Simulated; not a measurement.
## Run report: Si$_{32}$O, geometry relaxation (part 1 of 2)

System: Si$_{32}$O (defect cell, 33 atoms in the cell).
Method: DFT LDA, scalar-relativistic, plane waves, PAW, no spin polarisation.

The structure derives from a Materials Project entry. It belongs to a series of runs on one base structure; here: O interstitial, charge +0, atoms relaxed.

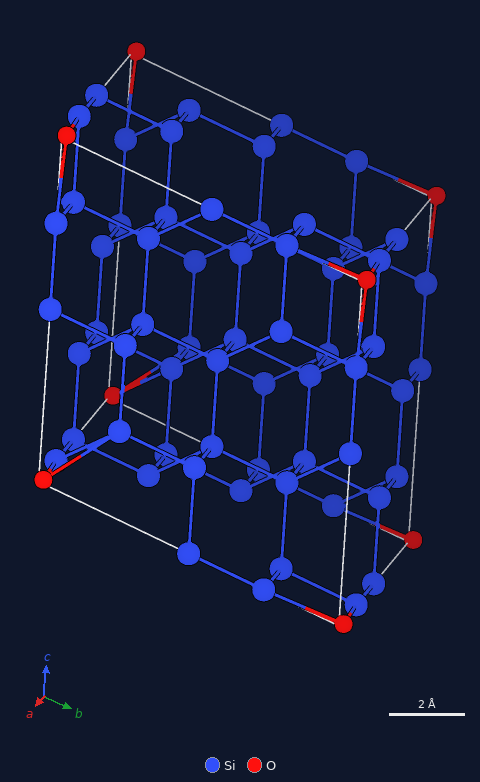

The starting structure (ball-and-stick view of the cell of the calculation, seen slightly off an axis).

### Input
```yaml
crystal:
  lattice:
    - [-5.4019422754, -5.4019422754, 5.4019422754]
    - [5.4019422754, -5.4019422754, -5.4019422754]
    - [5.4019422754, 5.4019422754, 5.4019422754]
  atoms:
    - { symbol: Si, position: [0.25, 0.75, 0.75] }
    - { symbol: Si, position: [0.0, 0.75, 0.0] }
    - { symbol: Si, position: [0.5, 0.5, 0.75] }
    - { symbol: Si, position: [0.25, 0.5, 0.0] }
    - { symbol: Si, position: [0.0, 0.5, 0.25] }
    - { symbol: Si, position: [0.75, 0.75, 0.25] }
    - { symbol: Si, position: [0.5, 0.75, 0.5] }
    - { symbol: Si, position: [0.0, 0.0, 0.75] }
    - { symbol: Si, position: [0.75, 0.25, 0.75] }
    - { symbol: Si, position: [0.5, 0.25, 0.0] }
    - { symbol: Si, position: [0.25, 0.25, 0.25] }
    - { symbol: Si, position: [0.0, 0.25, 0.5] }
    - { symbol: Si, position: [0.75, 0.5, 0.5] }
    - { symbol: Si, position: [0.75, 0.0, 0.0] }
    - { symbol: Si, position: [0.5, 0.0, 0.25] }
    - { symbol: Si, position: [0.25, 0.0, 0.5] }
    - { symbol: Si, position: [0.25, 0.75, 0.5] }
    - { symbol: Si, position: [0.0, 0.75, 0.75] }
    - { symbol: Si, position: [0.5, 0.5, 0.5] }
    - { symbol: Si, position: [0.25, 0.5, 0.75] }
    - { symbol: Si, position: [0.0, 0.5, 0.0] }
    - { symbol: Si, position: [0.75, 0.75, 0.0] }
    - { symbol: Si, position: [0.5, 0.75, 0.25] }
    - { symbol: Si, position: [0.0, 0.0, 0.5] }
    - { symbol: Si, position: [0.75, 0.25, 0.5] }
    - { symbol: Si, position: [0.5, 0.25, 0.75] }
    - { symbol: Si, position: [0.25, 0.25, 0.0] }
    - { symbol: Si, position: [0.0, 0.25, 0.25] }
    - { symbol: Si, position: [0.75, 0.5, 0.25] }
    - { symbol: Si, position: [0.75, 0.0, 0.75] }
    - { symbol: Si, position: [0.5, 0.0, 0.0] }
    - { symbol: Si, position: [0.25, 0.0, 0.25] }
    - { symbol: O, position: [0.0036931719, 0.0159680571, 0.0127609351] }
basis:
  ecutwfc: 420
  xc_grid: 2
kpoints:
  mp_grid: { grid: [2, 2, 2], shift: [0.5, 0.5, 0.5] }
hamiltonian:
  xc: lda
scf:
  occupations: { method: gaussian, width: 0.02 }
output:
  forces: true
  stress: false
  eigenvalues: true
relax:
  adjacent_minimum: "off"
  f_tol: 0.02
  max_steps: 60
```

Run as:
```bash
dft run input.yaml --threads 8 --pin off --max-ram 20480MiB --backend cpu --events-out ev --progress --plain --runs-dir out
```

### The program's output
```
Engine: dft, x86_64-unknown-linux-gnu
Pseudopotentials: kind: paw
Pseudopotential: Si, paw, valence charge 4, recommended cutoff 420 eV (normal), Si.paw
Pseudopotential: O, paw, valence charge 6, recommended cutoff 420 eV (normal), O.paw
Functional definition: SPW92
  exchange = slater_x
  correlation = pw_c
Crystal: 33 atoms, lattice volume = 630.536 Å³
Basis set: ecut = 420 eV, 12215 PW (Γ), exchange–correlation on 128×128×128 points (8 copies of the dense FFT grid, shifted against one another)
Bands: 100, of which v1, the nominal top of the filled ones, is band 67 counted from 1 (66 counted from 0)
Symmetry: 1 space group operations
Space group: P1 (ITA 1), of the structure as read, at distance tolerance 8.6e-5 Å
k-points: 4 of 8 (time reversal used)
Non-local potential: Si, projectors of the file, l = 0: 2, l = 1: 2, l = 2: 2
Non-local potential: O, projectors of the file, l = 0: 2, l = 1: 2, l = 2: 1
PAW form: soft (Blöchl's): semilocal exchange-correlation on the pseudo side does not see the compensation charge
PAW frozen core: Si, regenerated for the run's functional, and the local potential with it (the file was generated under x = pbe(κ = 0.804, μ = 0.2195149727645171), c = pbe(β = 0.06672455060314922))
PAW frozen core: O, regenerated for the run's functional, and the local potential with it (the file was generated under x = pbe(κ = 0.804, μ = 0.2195149727645171), c = pbe(β = 0.06672455060314922))
PAW one-centre angular grid: Si, 110 points (default); XC on 64 Gauss nodes
PAW one-centre angular grid: O, 110 points (default); XC on 64 Gauss nodes
Initial density: superposition of atomic densities (neutral atoms: chi_scale 0, normalization atom), corrected by the library's trained network
Initial wavefunctions: pseudopotential atomic-orbital guess
Functional: x = slater, c = lda
SCF iter   1: F=—  HF=-20028.072017 eV  |F-HF|=—  |Δ(HF+E_count)|=         —  Δρ=1.15e-2  dr2=1.29e0  ethr=1.77e-3  ⟨swp⟩=6.5  Hψ=1889  notcnv=0  defer=40
preconditioner: auto → Resta (q_TF=auto, 2.108 Å⁻¹)  ε∞=5.6  [insulator: Δε(μ)=0.048 eV  Ē_g=7.997 eV  σ=0.020 eV  W_gap=0.59  n_scr=86 (ndim 8)  ℏωp=17.1 eV  f_vac=0.000  D(μ)=39.23/eV (n_scr^D=380)  ε∞_Penn≈5.6]
SCF iter   2: F=—  HF=-20027.940572 eV  |F-HF|=—  |Δ(HF+E_count)|=   1.31e-1  Δρ=4.21e-3  dr2=1.90e-1  ethr=9.63e-4  ⟨swp⟩=1.2  Hψ=461  notcnv=0  defer=67
preconditioner: auto → Kerker (q_TF=auto, 2.108 Å⁻¹)  [metal: Δε(μ)=0.019 eV  Ē_g=7.826 eV  σ=0.020 eV  W_gap=0.45  n_scr=86 (ndim 8)  ℏωp=17.0 eV  f_vac=0.000  D(μ)=57.34/eV (n_scr^D=682)]
SCF iter   3: F=—  HF=-20027.916950 eV  |F-HF|=—  |Δ(HF+E_count)|=   2.36e-2  Δρ=1.27e-3  dr2=8.14e-3  ethr=1.42e-4  ⟨swp⟩=2.0  Hψ=408  notcnv=0  defer=94
SCF iter   4: F=—  HF=-20027.916135 eV  |F-HF|=—  |Δ(HF+E_count)|=   8.14e-4  Δρ=7.24e-4  dr2=2.48e-3  ethr=6.07e-6  ⟨swp⟩=2.2  Hψ=601  notcnv=0  defer=98
SCF iter   5: F=—  HF=-20027.915872 eV  |F-HF|=—  |Δ(HF+E_count)|=   2.63e-4  Δρ=2.41e-4  dr2=2.47e-4  ethr=1.85e-6  ⟨swp⟩=2.0  Hψ=437  notcnv=0  defer=98
SCF iter   6: F=—  HF=-20027.915850 eV  |F-HF|=—  |Δ(HF+E_count)|=   2.24e-5  Δρ=1.19e-4  dr2=8.00e-5  ethr=1.84e-7  ⟨swp⟩=2.0  Hψ=569  notcnv=0  defer=98
SCF iter   7: F=—  HF=-20027.915842 eV  |F-HF|=—  |Δ(HF+E_count)|=   7.66e-6  Δρ=3.78e-5  dr2=1.29e-5  ethr=5.97e-8  ⟨swp⟩=1.0  Hψ=302  notcnv=0  defer=98
SCF iter   8: F=-20027.915839 eV  HF=-20027.915841 eV  |F-HF|=1.58e-6  |Δ(HF+E_count)|=   1.35e-6  Δρ=2.68e-5  dr2=2.45e-6  ethr=7.46e-9  ⟨swp⟩=13.5  Hψ=2285  notcnv=0
SCF 1 converged in 8 iterations: F = -20027.915839 eV  dr2 = 2.45e-6
  greatest PAW one-centre occupation: 0.877 electrons in one spin orbital (limit 2), on the O atom at site 32 (counted from 0), in its partial waves of l = 0
relax step   1: F+E_penalty+E_count = -20027.91583929 eV  Δ(F+E_penalty+E_count) = +0.000e0 eV  max|allowed force component| = 8.468e-1 eV/Å  Δτ_max = 0.0000 Å  (8 SCF iters, dr2 threshold 1.00e-5 eV, accepted)
Initial density: handed on by an earlier stage of this run
Initial wavefunctions: those handed on with the density
iter 1 solved again at ethr=1.06e-4 eV; its pass at ethr=3.10e-3 eV (dr2=1.43e-1 eV) is discarded
SCF iter   1: F=—  HF=-20028.188892 eV  |F-HF|=—  |Δ(HF+E_count)|=         —  Δρ=3.97e-3  dr2=1.42e-1  ethr=1.06e-4  ⟨swp⟩=2.0  Hψ=1093  notcnv=0  defer=98
preconditioner: auto → Resta (q_TF=auto, 2.108 Å⁻¹)  ε∞=5.7  [insulator: Δε(μ)=0.023 eV  Ē_g=7.843 eV  σ=0.020 eV  W_gap=0.59  n_scr=86 (ndim 8)  ℏωp=17.0 eV  f_vac=0.000  D(μ)=21.16/eV (n_scr^D=140)  ε∞_Penn≈5.7]
SCF iter   2: F=—  HF=-20028.162479 eV  |F-HF|=—  |Δ(HF+E_count)|=   2.64e-2  Δρ=1.82e-3  dr2=2.57e-2  ethr=1.06e-4  ⟨swp⟩=2.2  Hψ=506  notcnv=0  defer=98
SCF iter   3: F=—  HF=-20028.157215 eV  |F-HF|=—  |Δ(HF+E_count)|=   5.26e-3  Δρ=8.29e-4  dr2=3.19e-3  ethr=1.92e-5  ⟨swp⟩=2.5  Hψ=632  notcnv=0  defer=98
SCF iter   4: F=—  HF=-20028.156875 eV  |F-HF|=—  |Δ(HF+E_count)|=   3.40e-4  Δρ=1.87e-4  dr2=1.56e-4  ethr=2.38e-6  ⟨swp⟩=1.0  Hψ=374  notcnv=0  defer=98
iter 5 did not close the SCF: its close was put off for the readings that it lacked (scf_convergence_deferred on its scf_iter line)
SCF iter   5: F=-20028.156852 eV  HF=-20028.156855 eV  |F-HF|=3.36e-6  |Δ(HF+E_count)|=   1.97e-5  Δρ=4.76e-5  dr2=1.05e-5  ethr=1.16e-7  ⟨swp⟩=2.0  Hψ=568  notcnv=0  defer=98
SCF iter   6: F=-20028.156854 eV  HF=-20028.156855 eV  |F-HF|=2.16e-7  |Δ(HF+E_count)|=   6.93e-7  Δρ=1.12e-5  dr2=7.40e-7  ethr=7.84e-9  ⟨swp⟩=11.2  Hψ=2071  notcnv=0
SCF 2 converged in 6 iterations: F = -20028.156854 eV  dr2 = 7.40e-7
[... from here on the iterations of each SCF are left out, up to the last one ...]
relax step   2: F+E_penalty+E_count = -20028.15685445 eV  Δ(F+E_penalty+E_count) = -2.410e-1 eV  max|allowed force component| = 1.121e0 eV/Å  Δτ_max = 0.0642 Å  (6 SCF iters, dr2 threshold 4.48e-5 eV, accepted)
preconditioner: auto → Resta (q_TF=auto, 2.108 Å⁻¹)  ε∞=5.7  [insulator: Δε(μ)=0.072 eV  Ē_g=7.868 eV  σ=0.020 eV  W_gap=0.99  n_scr=86 (ndim 8)  ℏωp=17.0 eV  f_vac=0.000  D(μ)=1.45/eV (n_scr^D=0)  ε∞_Penn≈5.7]
SCF 3 converged in 6 iterations: F = -20028.637931 eV  dr2 = 3.37e-6
relax step   3: F+E_penalty+E_count = -20028.63793061 eV  Δ(F+E_penalty+E_count) = -4.811e-1 eV  max|allowed force component| = 8.037e-1 eV/Å  Δτ_max = 0.1948 Å  (6 SCF iters, dr2 threshold 7.86e-5 eV, accepted)
preconditioner: auto → Resta (q_TF=auto, 2.108 Å⁻¹)  ε∞=5.6  [insulator: Δε(μ)=0.075 eV  Ē_g=7.903 eV  σ=0.020 eV  W_gap=0.99  n_scr=86 (ndim 8)  ℏωp=17.0 eV  f_vac=0.000  D(μ)=0.86/eV (n_scr^D=0)  ε∞_Penn≈5.6]
SCF 4 converged in 6 iterations: F = -20028.827632 eV  dr2 = 8.75e-7
relax step   4: F+E_penalty+E_count = -20028.82763182 eV  Δ(F+E_penalty+E_count) = -1.897e-1 eV  max|allowed force component| = 9.000e-1 eV/Å  Δτ_max = 0.1485 Å  (6 SCF iters, dr2 threshold 1.00e-4 eV, accepted)
preconditioner: auto → Resta (q_TF=auto, 2.108 Å⁻¹)  ε∞=5.6  [insulator: Δε(μ)=0.081 eV  Ē_g=7.915 eV  σ=0.020 eV  W_gap=1.00  n_scr=86 (ndim 8)  ℏωp=17.0 eV  f_vac=0.000  D(μ)=0.48/eV (n_scr^D=0)  ε∞_Penn≈5.6]
SCF 5 converged in 6 iterations: F = -20029.138208 eV  dr2 = 1.82e-7
relax step   5: F+E_penalty+E_count = -20029.13820794 eV  Δ(F+E_penalty+E_count) = -3.106e-1 eV  max|allowed force component| = 3.128e-1 eV/Å  Δτ_max = 0.1975 Å  (6 SCF iters, dr2 threshold 1.00e-4 eV, accepted)
preconditioner: auto → Resta (q_TF=auto, 2.108 Å⁻¹)  ε∞=5.6  [insulator: Δε(μ)=0.097 eV  Ē_g=7.892 eV  σ=0.020 eV  W_gap=1.00  n_scr=86 (ndim 8)  ℏωp=17.0 eV  f_vac=0.000  D(μ)=0.08/eV (n_scr^D=0)  ε∞_Penn≈5.6]
SCF 6 converged in 6 iterations: F = -20029.242199 eV  dr2 = 2.52e-7
relax step   6: F+E_penalty+E_count = -20029.24219935 eV  Δ(F+E_penalty+E_count) = -1.040e-1 eV  max|allowed force component| = 2.062e-1 eV/Å  Δτ_max = 0.2000 Å  (6 SCF iters, dr2 threshold 1.18e-5 eV, accepted)
preconditioner: auto → Resta (q_TF=auto, 2.108 Å⁻¹)  ε∞=5.6  [insulator: Δε(μ)=0.125 eV  Ē_g=7.900 eV  σ=0.020 eV  W_gap=1.00  n_scr=86 (ndim 8)  ℏωp=17.0 eV  f_vac=0.000  D(μ)=0.00/eV (n_scr^D=0)  ε∞_Penn≈5.6]
SCF 7 converged in 6 iterations: F = -20029.277574 eV  dr2 = 2.48e-7
relax step   7: F+E_penalty+E_count = -20029.27757393 eV  Δ(F+E_penalty+E_count) = -3.537e-2 eV  max|allowed force component| = 1.814e-1 eV/Å  Δτ_max = 0.1959 Å  (6 SCF iters, dr2 threshold 5.14e-6 eV, accepted)
preconditioner: auto → Resta (q_TF=auto, 2.108 Å⁻¹)  ε∞=5.6  [insulator: Δε(μ)=0.038 eV  Ē_g=7.907 eV  σ=0.020 eV  W_gap=0.82  n_scr=86 (ndim 8)  ℏωp=17.0 eV  f_vac=0.000  D(μ)=14.21/eV (n_scr^D=86)  ε∞_Penn≈5.6]
SCF 8 converged in 7 iterations: F = -20029.299045 eV  dr2 = 1.52e-6
relax step   8: F+E_penalty+E_count = -20029.29904500 eV  Δ(F+E_penalty+E_count) = -2.147e-2 eV  max|allowed force component| = 1.704e-1 eV/Å  Δτ_max = 0.2000 Å  (7 SCF iters, dr2 threshold 1.43e-5 eV, accepted)
preconditioner: auto → Resta (q_TF=auto, 2.108 Å⁻¹)  ε∞=5.6  [insulator: Δε(μ)=0.040 eV  Ē_g=7.914 eV  σ=0.020 eV  W_gap=0.84  n_scr=86 (ndim 8)  ℏωp=17.0 eV  f_vac=0.000  D(μ)=13.37/eV (n_scr^D=78)  ε∞_Penn≈5.6]
SCF 9 converged in 5 iterations: F = -20029.311647 eV  dr2 = 3.37e-6
relax step   9: F+E_penalty+E_count = -20029.31164663 eV  Δ(F+E_penalty+E_count) = -1.260e-2 eV  max|allowed force component| = 8.795e-2 eV/Å  Δτ_max = 0.0386 Å  (5 SCF iters, dr2 threshold 2.25e-5 eV, accepted)
preconditioner: auto → Resta (q_TF=auto, 2.108 Å⁻¹)  ε∞=5.6  [insulator: Δε(μ)=0.021 eV  Ē_g=7.918 eV  σ=0.020 eV  W_gap=0.54  n_scr=86 (ndim 8)  ℏωp=17.0 eV  f_vac=0.000  D(μ)=22.89/eV (n_scr^D=176)  ε∞_Penn≈5.6]
SCF 10 converged in 8 iterations: F = -20029.314380 eV  dr2 = 3.14e-7
relax step  10: F+E_penalty+E_count = -20029.31438026 eV  Δ(F+E_penalty+E_count) = -2.734e-3 eV  max|allowed force component| = 4.389e-2 eV/Å  Δτ_max = 0.0678 Å  (8 SCF iters, dr2 threshold 2.06e-6 eV, accepted)
preconditioner: auto → Resta (q_TF=auto, 2.108 Å⁻¹)  ε∞=5.6  [insulator: Δε(μ)=0.033 eV  Ē_g=7.916 eV  σ=0.020 eV  W_gap=0.74  n_scr=86 (ndim 8)  ℏωp=17.0 eV  f_vac=0.000  D(μ)=20.59/eV (n_scr^D=140)  ε∞_Penn≈5.6]
SCF 11 converged in 6 iterations: F = -20029.315395 eV  dr2 = 3.40e-7
relax step  11: F+E_penalty+E_count = -20029.31539460 eV  Δ(F+E_penalty+E_count) = -1.014e-3 eV  max|allowed force component| = 2.838e-2 eV/Å  Δτ_max = 0.0190 Å  (6 SCF iters, dr2 threshold 4.80e-7 eV, accepted)
preconditioner: auto → Resta (q_TF=auto, 2.108 Å⁻¹)  ε∞=5.6  [insulator: Δε(μ)=0.041 eV  Ē_g=7.919 eV  σ=0.020 eV  W_gap=0.85  n_scr=86 (ndim 8)  ℏωp=17.0 eV  f_vac=0.000  D(μ)=13.72/eV (n_scr^D=78)  ε∞_Penn≈5.6]
SCF 12 converged in 7 iterations: F = -20029.315279 eV  dr2 = 3.99e-8
relax step  12: F+E_penalty+E_count = -20029.31527939 eV  Δ(F+E_penalty+E_count) = +1.152e-4 eV  max|allowed force component| = 4.464e-2 eV/Å  Δτ_max = 0.0172 Å  (7 SCF iters, rejected (line search))
preconditioner: auto → Resta (q_TF=auto, 2.108 Å⁻¹)  ε∞=5.6  [insulator: Δε(μ)=0.406 eV  Ē_g=7.913 eV  σ=0.020 eV  W_gap=0.56  n_scr=86 (ndim 8)  ℏωp=17.0 eV  f_vac=0.000  D(μ)=38.11/eV (n_scr^D=380)  ε∞_Penn≈5.6]
SCF 13 converged in 6 iterations: F = -20029.315395 eV  dr2 = 9.51e-8
relax step  13: F+E_penalty+E_count = -20029.31539479 eV  Δ(F+E_penalty+E_count) = -1.911e-7 eV  max|allowed force component| = 2.860e-2 eV/Å  Δτ_max = 0.0000 Å  (6 SCF iters, accepted)
preconditioner: auto → Resta (q_TF=auto, 2.108 Å⁻¹)  ε∞=5.6  [insulator: Δε(μ)=0.042 eV  Ē_g=7.919 eV  σ=0.020 eV  W_gap=0.86  n_scr=86 (ndim 8)  ℏωp=17.0 eV  f_vac=0.000  D(μ)=13.00/eV (n_scr^D=78)  ε∞_Penn≈5.6]
SCF 14 converged in 7 iterations: F = -20029.315137 eV  dr2 = 4.14e-8
relax step  14: F+E_penalty+E_count = -20029.31513656 eV  Δ(F+E_penalty+E_count) = +2.582e-4 eV  max|allowed force component| = 4.888e-2 eV/Å  Δτ_max = 0.0185 Å  (7 SCF iters, rejected (line search))
preconditioner: auto → Resta (q_TF=auto, 2.108 Å⁻¹)  ε∞=5.6  [insulator: Δε(μ)=0.022 eV  Ē_g=7.915 eV  σ=0.020 eV  W_gap=0.54  n_scr=86 (ndim 8)  ℏωp=17.0 eV  f_vac=0.000  D(μ)=31.64/eV (n_scr^D=320)  ε∞_Penn≈5.6]
SCF 15 converged in 6 iterations: F = -20029.315918 eV  dr2 = 3.72e-8
relax step  15: F+E_penalty+E_count = -20029.31591804 eV  Δ(F+E_penalty+E_count) = -5.233e-4 eV  max|allowed force component| = 7.706e-3 eV/Å  Δτ_max = 0.0067 Å  (6 SCF iters, accepted)
SCF iter   1: F=—  HF=-20029.316337 eV  |F-HF|=—  |Δ(HF+E_count)|=         —  Δρ=5.34e-4  dr2=4.23e-3  ethr=6.05e-5  ⟨swp⟩=3.0  Hψ=814  notcnv=0  defer=100
preconditioner: auto → Resta (q_TF=auto, 2.108 Å⁻¹)  ε∞=5.6  [insulator: Δε(μ)=0.042 eV  Ē_g=7.916 eV  σ=0.020 eV  W_gap=0.86  n_scr=86 (ndim 8)  ℏωp=17.0 eV  f_vac=0.000  D(μ)=12.94/eV (n_scr^D=78)  ε∞_Penn≈5.6]
SCF iter   2: F=—  HF=-20029.315594 eV  |F-HF|=—  |Δ(HF+E_count)|=   7.43e-4  Δρ=2.15e-4  dr2=2.37e-4  ethr=3.16e-6  ⟨swp⟩=2.0  Hψ=464  notcnv=0  defer=99
SCF iter   3: F=—  HF=-20029.315528 eV  |F-HF|=—  |Δ(HF+E_count)|=   6.56e-5  Δρ=8.80e-5  dr2=3.82e-5  ethr=1.77e-7  ⟨swp⟩=2.0  Hψ=569  notcnv=0  defer=99
SCF iter   4: F=—  HF=-20029.315739 eV  |F-HF|=—  |Δ(HF+E_count)|=   2.11e-4  Δρ=6.32e-5  dr2=2.67e-5  ethr=2.85e-8  ⟨swp⟩=2.0  Hψ=572  notcnv=0  defer=99
SCF iter   5: F=—  HF=-20029.315734 eV  |F-HF|=—  |Δ(HF+E_count)|=   4.54e-6  Δρ=7.81e-6  dr2=4.11e-7  ethr=1.99e-8  ⟨swp⟩=2.0  Hψ=569  notcnv=0  defer=99
SCF iter   6: F=—  HF=-20029.315734 eV  |F-HF|=—  |Δ(HF+E_count)|=   7.64e-9  Δρ=4.54e-6  dr2=2.94e-7  ethr=7.46e-11  ⟨swp⟩=11.0  Hψ=2046  notcnv=0
SCF iter   7: F=-20029.315734 eV  HF=-20029.315734 eV  |F-HF|=5.26e-9  |Δ(HF+E_count)|=   3.27e-8  Δρ=1.17e-6  dr2=1.34e-8  ethr=7.46e-11  ⟨swp⟩=2.0  Hψ=1255  notcnv=0
SCF 16 converged in 7 iterations: F = -20029.315734 eV  dr2 = 1.34e-8
relax step  16: F+E_penalty+E_count = -20029.31573440 eV  Δ(F+E_penalty+E_count) = +1.836e-4 eV  max|allowed force component| = 1.673e-2 eV/Å  Δτ_max = 0.0161 Å  (7 SCF iters, accepted)
```

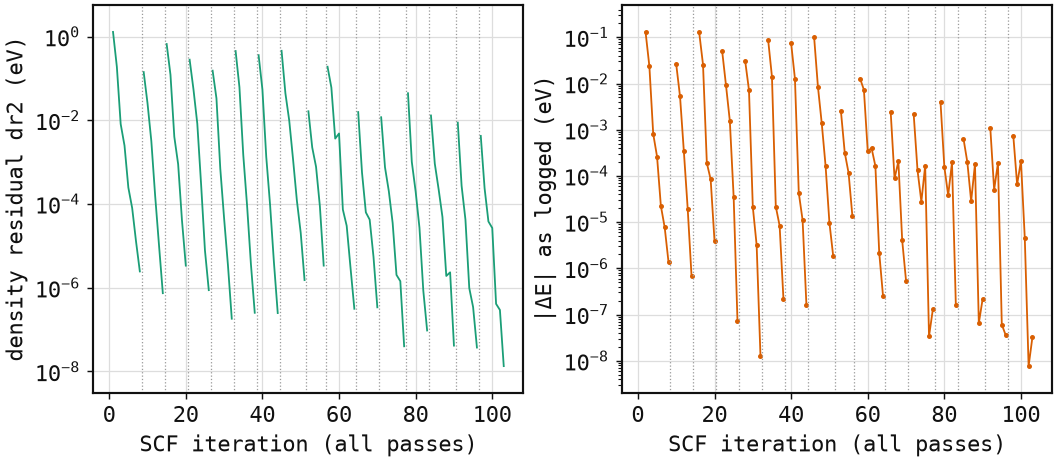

Convergence of the self-consistent field: density residual dr2 and size of the energy change against the SCF iteration. The dotted lines part the SCF passes of the relaxation: geometry steps, rejected trials and re-solves on a re-selected basis. The 16 passes take 5 to 8 iterations each, 103 in all.

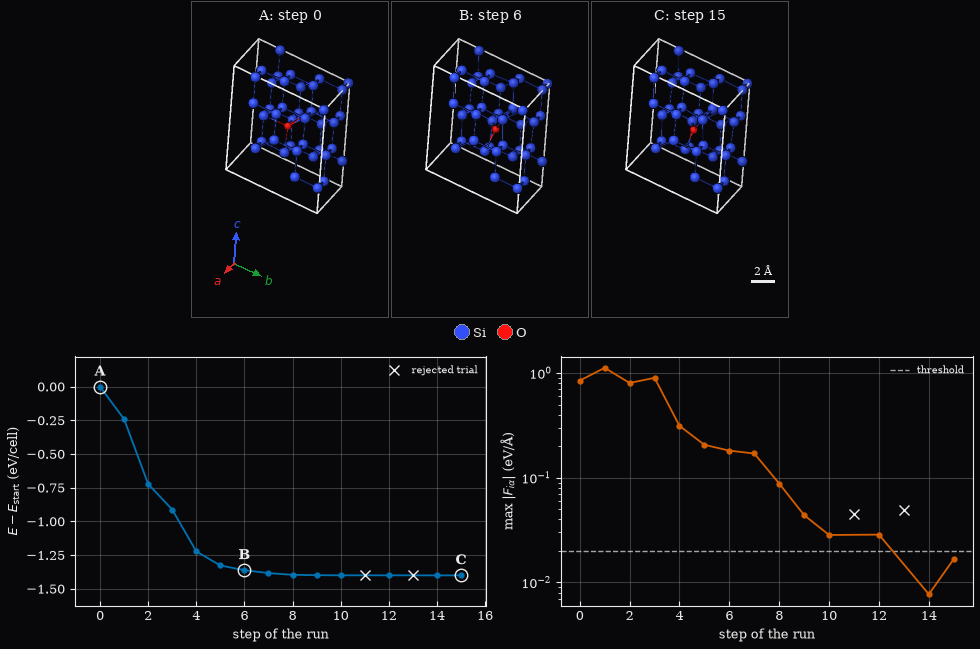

Frames of the relaxation (ball-and-stick view of the cell of the calculation (origin shifted), seen slightly off an axis) above the curves, on which the letters mark them (the first geometry is step 0 here and step 1 in the log).

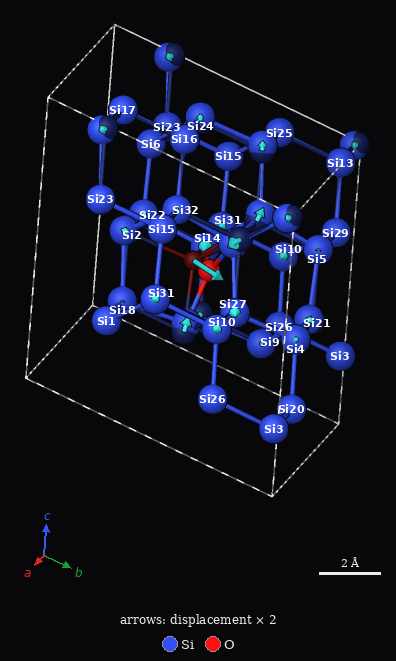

Start (faint) and end (solid) with the displacements as teal arrows, magnified 2 times (ball-and-stick view of the cell of the calculation (origin shifted), seen slightly off an axis). The energy falls by 1.400 eV per cell of the calculation in 15 geometry steps. Largest force component: 0.85 eV/Å at the start, 0.017 eV/Å at the end. The line search rejected the trial steps at points 11, 13 (counted from 0) and went back. The largest move is that of O33, 0.65 Å. By element the largest moves are O 0.65 Å, Si 0.37 Å. The cell stays as it was. Among the contacts that change: Si2–O33 2.439 → 3.228 Å, Si8–O33 2.401 → 1.924 Å, Si14–O33 2.288 → 1.838 Å, Si11–O33 2.240 → 1.839 Å. Among the angles that change: Si8–O33–Si28 128.8° → 161.4°, Si32–Si11–O33 72.3° → 99.0°, Si22–Si14–O33 72.7° → 99.1°. (Atoms are counted from 1 in the order of the input.)

Run time: the LDA relaxation behind this (33 atoms in its input) took 56 s (wall time) on 8 threads of Intel Xeon 6975P-C (Granite Rapids), with a peak memory of 1.5 GiB. The host was shared, and the program was a development build.
